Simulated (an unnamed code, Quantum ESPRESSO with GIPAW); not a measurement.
# Second-order quadrupolar lines: ¹⁷O in AlPO₄

Berlinite (AlPO₄), trigonal, space group P3₂21 (No. 154). GIPAW with PBEsol, as programmed for Quantum ESPRESSO, gave the shielding tensors, after the atoms had been relaxed in the given cell. The field gradients at the nuclei come from a PBEsol calculation by the unnamed code on the same atoms. ¹⁷O has spin 5/2. Drawn is its central transition under fast spinning, to second order in the quadrupolar coupling, with 2.6 ppm of broadening; dotted lines mark the isotropic shifts.

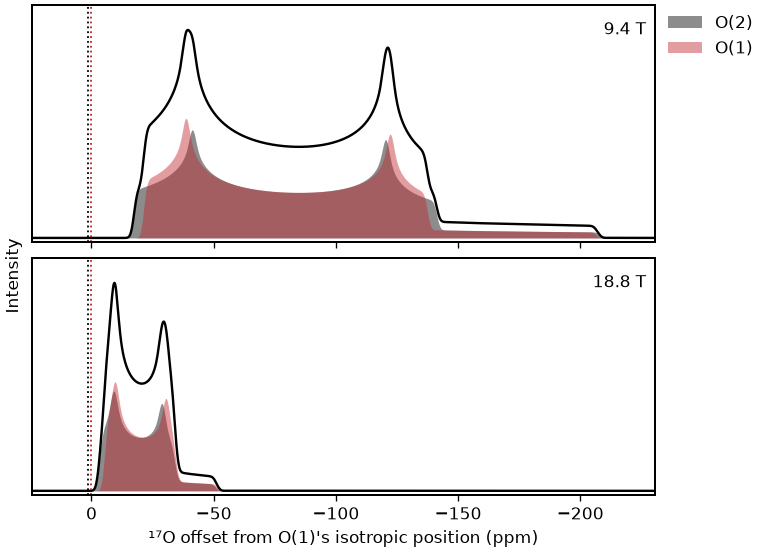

| site | neighbours | atoms in the computed cell | offset (ppm) | C_Q (MHz) | η |
| --- | --- | --- | --- | --- | --- |
| O(2) | the bridge Al–O–P (angle 141°) | 6 | 1.6 | 6.39 | 0.20 |
| O(1) | the bridge Al–O–P (angle 140°) | 6 | 0.0 | 6.36 | 0.15 |

The steps and horns of the line aren't separate sites; they belong to crystallites turned differently against the field. The second-order effect pulls the line to the right of its isotropic position, the centre of gravity of O(2) by 84.3 ppm at 9.4 T and by 21.1 ppm at 18.8 T. In ppm it falls with the square of the field, so the width shrinks by the same factor, 4.0.

Measured cost of this study's runs, whether or not they are used above (PBEsol, AlPO4, 18 atoms, k-mesh 4×4×2), on shared hosts:

| program | run | cutoff | hardware | wall time |
| --- | --- | --- | --- | --- |
| unnamed code | SCF and fields at the nuclei | 420 eV | 8 threads of Arm Neoverse V2 | 1.2 s |

Each time is that of one step. Some steps read the files of earlier runs, which need not all be listed here.

[This study's Quantum ESPRESSO runs used a patched development version (8.0dev).]
